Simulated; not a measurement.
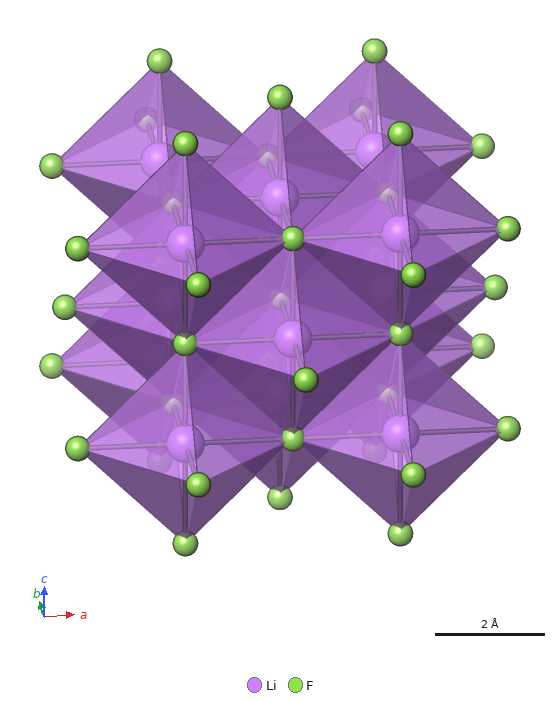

*The structure as given in the input (polyhedral view of the cell 4 times as large as that of the calculation, set on its symmetry axes, seen at an oblique angle; polyhedra are completed across the faces of the cell).*

## Single-point calculation, with input and output: LiF

The run: single-point calculation of LiF (Fm-3m, 2 atoms in the cell). Method and program: DFT, r2SCAN, PAW with the program's default frozen-core files, scalar-relativistic; levels and slopes about the band extrema at the converged density, no spin polarisation.

The structure derives from an entry of the Crystallography Open Database.

## The input
```yaml
crystal:
  lattice:
    - [1.99489823281, 1.99489823281, 0.0]
    - [-1.99489823281, 1.99489823281, 0.0]
    - [0.0, 1.99489823281, 1.99489823281]
  atoms:
    - { symbol: Li, position: [0.0, 0.0, 0.0] }
    - { symbol: F, position: [0.5, 0.5, 0.0] }
kpoints:
  mp_grid: { grid: [10, 10, 10] }
scf:
  occupations: { method: fixed }
hamiltonian:
  xc: r2scan
  pseudopotentials: { kind: paw }
output:
  eigenstates:
    kpoints:
      - [0.0, 0.0, 0.0]
      - [0.00158749, -0.00158749, 0.0]
      - [0.003174979, -0.003174979, 0.0]
      - [0.006349958, -0.006349958, 0.0]
      - [0.00158749, 0.00158749, 0.00158749]
      - [0.003174979, 0.003174979, 0.003174979]
      - [0.006349958, 0.006349958, 0.006349958]
      - [0.0, 0.0, 0.00158749]
      - [0.0, 0.0, 0.003174979]
      - [0.0, 0.0, 0.006349958]
      - [0.002245049, 0.0, 0.001122525]
      - [0.004490099, 0.0, 0.002245049]
      - [0.008980197, 0.0, 0.004490099]
      - [0.001833075, 0.0, 0.001833075]
      - [0.00366615, 0.0, 0.00366615]
      - [0.0073323, 0.0, 0.0073323]
      - [0.00129618, 0.0, -0.00064809]
      - [0.00259236, 0.0, -0.00129618]
      - [0.005184719, 0.0, -0.00259236]
      - [0.0, 0.0, 0.0]
      - [0.00158749, -0.00158749, 0.0]
      - [0.003174979, -0.003174979, 0.0]
      - [0.006349958, -0.006349958, 0.0]
      - [0.00158749, 0.00158749, 0.00158749]
      - [0.003174979, 0.003174979, 0.003174979]
      - [0.006349958, 0.006349958, 0.006349958]
      - [0.0, 0.0, 0.00158749]
      - [0.0, 0.0, 0.003174979]
      - [0.0, 0.0, 0.006349958]
      - [0.002245049, 0.0, 0.001122525]
      - [0.004490099, 0.0, 0.002245049]
      - [0.008980197, 0.0, 0.004490099]
      - [0.001833075, 0.0, 0.001833075]
      - [0.00366615, 0.0, 0.00366615]
      - [0.0073323, 0.0, 0.0073323]
      - [0.00129618, 0.0, -0.00064809]
      - [0.00259236, 0.0, -0.00129618]
      - [0.005184719, 0.0, -0.00259236]
      - [0.0, 0.080810684, 0.040405342]
      - [0.00158749, 0.079223194, 0.040405342]
      - [0.003174979, 0.077635705, 0.040405342]
      - [0.006349958, 0.074460726, 0.040405342]
      - [-0.00158749, 0.082398174, 0.040405342]
      - [-0.003174979, 0.083985663, 0.040405342]
      - [-0.006349958, 0.087160642, 0.040405342]
      - [0.00158749, 0.082398174, 0.041992831]
      - [0.003174979, 0.083985663, 0.043580321]
      - [0.006349958, 0.087160642, 0.0467553]
      - [-0.00158749, 0.079223194, 0.038817852]
      - [-0.003174979, 0.077635705, 0.037230363]
      - [-0.006349958, 0.074460726, 0.034055384]
      - [0.0, 0.080810684, 0.041992831]
      - [0.0, 0.080810684, 0.043580321]
      - [0.0, 0.080810684, 0.0467553]
      - [0.0, 0.080810684, 0.038817852]
      - [0.0, 0.080810684, 0.037230363]
      - [0.0, 0.080810684, 0.034055384]
      - [0.002245049, 0.080810684, 0.041527866]
      - [0.004490099, 0.080810684, 0.042650391]
      - [0.008980197, 0.080810684, 0.04489544]
      - [0.0, 0.078565635, 0.039282817]
      - [0.0, 0.076320585, 0.038160293]
      - [0.0, 0.071830487, 0.035915243]
      - [0.0, 0.083055733, 0.041527866]
      - [0.0, 0.085300783, 0.042650391]
      - [0.0, 0.089790881, 0.04489544]
      - [0.001122525, 0.079688159, 0.041527866]
      - [0.002245049, 0.078565635, 0.042650391]
      - [0.004490099, 0.076320585, 0.04489544]
      - [-0.001122525, 0.081933209, 0.039282817]
      - [-0.002245049, 0.083055733, 0.038160293]
      - [-0.004490099, 0.085300783, 0.035915243]
      - [0.001833075, 0.080810684, 0.042238417]
      - [0.00366615, 0.080810684, 0.044071492]
      - [0.0073323, 0.080810684, 0.047737642]
    de_dk: true
    e_range: [-3, 13.3298569377]
checkpoint:
  read: ck
```

Run on 1 thread of Intel Xeon (Granite Rapids), 64 GiB of memory available, shared host.

Launch command:
```bash
dft run input.yaml --threads 1 --pin off --max-ram 3072MiB --backend cpu --events-out ev --progress --plain --runs-dir out
```

## Log
```
Engine: dft, x86_64-unknown-linux-gnu
Pseudopotentials: kind: paw
Pseudopotential: Li, paw, valence charge 3, recommended cutoff 500 eV (meta_gga), Li.paw
Pseudopotential: F, paw, valence charge 7, recommended cutoff 500 eV (meta_gga), F.paw
Functional definition: r2SCAN
  parameter k0 = 0.174
  parameter k1 = 0.065
  parameter a1 = 4.9479
  exchange = r2scan_x(k0 = k0, k1 = k1, a1 = a1)
  correlation = r2scan_c
Crystal: 2 atoms, lattice volume = 15.878 Å³
Basis set: ecut = 500 eV, 411 PW (Γ), exchange–correlation on 96×96×96 points (64 copies of the dense FFT grid, shifted against one another)
Bands: 9, of which v1, the nominal top of the filled ones, is band 5 counted from 1 (4 counted from 0)
Symmetry: 48 space group operations
Space group: Fm-3m (ITA 225), of the structure as read, at distance tolerance 2.5e-5 Å
k-points: 47 of 1000
Non-local potential: Li, projectors of the file, l = 0: 3, l = 1: 2, l = 2: 1
Non-local potential: F, projectors of the file, l = 0: 2, l = 1: 2, l = 2: 1
PAW form: soft (Blöchl's): semilocal exchange-correlation on the pseudo side does not see the compensation charge
PAW frozen core: F, regenerated for the run's functional (the file was generated under x = pbe(κ = 0.804, μ = 0.2195149727645171), c = pbe(β = 0.06672455060314922))
PAW one-centre angular grid: Li, 302 points (default); XC on 327 of its mesh's 2665 points in the sphere
PAW one-centre angular grid: F, 302 points (default); XC on 160 Gauss nodes
Initial density: read from a saved state, or passed on in memory by an earlier SCF of this step, an earlier step, the calling program or the single point that the run made first
Stability of the state it starts from, as read at its close in the unpolarized treatment: not read negative (Ritz values of 1 − χ₀K, real part plus size of imaginary part, from 0.75 to 1.0, by its mixing steps under the symmetry group of the SCF that read it)
Initial wavefunctions: pseudopotential atomic-orbital guess
Functional: x = r2scan, c = r2scan; τ floored in thin density (d = 2e-4 eV/Å³)
iter 1 solved again at ethr=5.15e-9 eV; its pass at ethr=3.10e-3 eV (dr2=5.15e-7 eV) is discarded
SCF iter   1: F=—  HF=-1018.331871 eV  |F-HF|=—  |Δ(HF+E_count)|=         —  Δρ=1.20e-7  dr2=1.26e-12  dr2_τ=2.29e-13  ethr=5.15e-9  ⟨swp⟩=2.6  Hψ=3424  notcnv=0  defer=74
eigensolver tolerance schedule: the retry pair's looser diagonalisation over-reported the residual by 407571.61 of it (diagonalisation noise at 2.09 of the residual, at the tolerance the schedule requests for it); recorded, not acted on — ethr = c·dr2/N_el stays at c = 1.0e-1
preconditioner: auto → none  [insulator: Δε(μ)=10.330 eV  Ē_g=24.578 eV  n_scr=0 (ndim 8)  ℏωp=26.4 eV  f_vac=0.000  ε∞_Penn≈2.2]
SCF iter   2: F=-1018.331871 eV  HF=-1018.331871 eV  |F-HF|=6.82e-13  |Δ(HF+E_count)|=   1.87e-9  Δρ=1.05e-7  dr2=8.73e-13  dr2_τ=2.40e-13  ethr=1.00e-12  ⟨swp⟩=5.8  Hψ=1891  notcnv=0
SCF 1 converged in 2 iterations: F = -1018.331871 eV  dr2 = 8.73e-13
  greatest PAW one-centre occupation: 0.999 electrons in one spin orbital (limit 2), on the Li atom at site 0 (counted from 0), in its partial waves of l = 0
NSCF: frozen V_eff on 75 k-points
SCF converged after 2 iterations
Free energy (F): -1018.331871 eV
Harris-Foulkes:  -1018.331871 eV  (|F-HF|=6.82e-13)
Internal energy: -1018.331871 eV  (E = F + TS)
E sigma→0 (E₀):  -1018.331871 eV
Fermi energy:    0.598836 eV
--- Per-component energies (eV) ---
  E_band       = -126.275845
  E_kinetic    = 232.560370
  E_local      = -634.456821  (includes V_loc(G=0)·N_el)
  E_nonlocal   = 39.688558
  E_hartree    = 222.642343
  E_xc         = -91.166458
  E_vxc        = -133.352227  (∫ρ·V_xc dr)
  E_paw        = -225.105248  (= ΣΔE_a)
  E_vpaw       = -85.667134  (= ΣTr[D̂ρ^β])
  E_aug_tail   = 0.001151  (compensation charges beyond the density's cutoff)
  E_vtau       = 9.665546  (kinetic-family band-sum trace: ∫τ·v_τ [+ j·A + Jᵃ·Aᵃ] dr)
  E_ewald      = -562.464375
  E_core_change = -0.031392  (= ΣΔE_core)
  E_smearing   = -0.000000  (= −TS)
  E_closure    = 0.000000  (closes the sum)
  Σ components = -1018.331871   (vs F -1018.331871, Δ=0.00e0)
--- Band table (eV; the first three rows and the last of 47) ---
  k-point 0: bands = ["-41.2404", "-20.5868", "0.5988", "0.5988", "0.5988", "10.9287", "26.5165", "26.5165", "26.5165"]
  k-point 1: bands = ["-41.2322", "-20.5327", "0.3328", "0.4954", "0.4954", "11.3516", "24.2552", "24.5029", "24.5029"]
  k-point 2: bands = ["-41.2113", "-20.3780", "-0.3970", "0.2283", "0.2283", "12.5346", "21.6917", "22.9191", "23.3200"]
  k-point 46: bands = ["-41.1600", "-19.9196", "-1.6113", "-1.3926", "-0.1676", "16.3536", "17.2121", "20.2618", "21.6257"]
```

## Key numbers

- outcome: converged
- space group (tolerance 0.01 Å): Fm-3m (225)
- electrons treated: 10
- free energy: −1018.3319 eV
- Fermi energy: 0.599 eV
- gap on the k-point mesh: 10.33 eV
- wall time: 1.1 s
- peak memory: 0.31 GiB
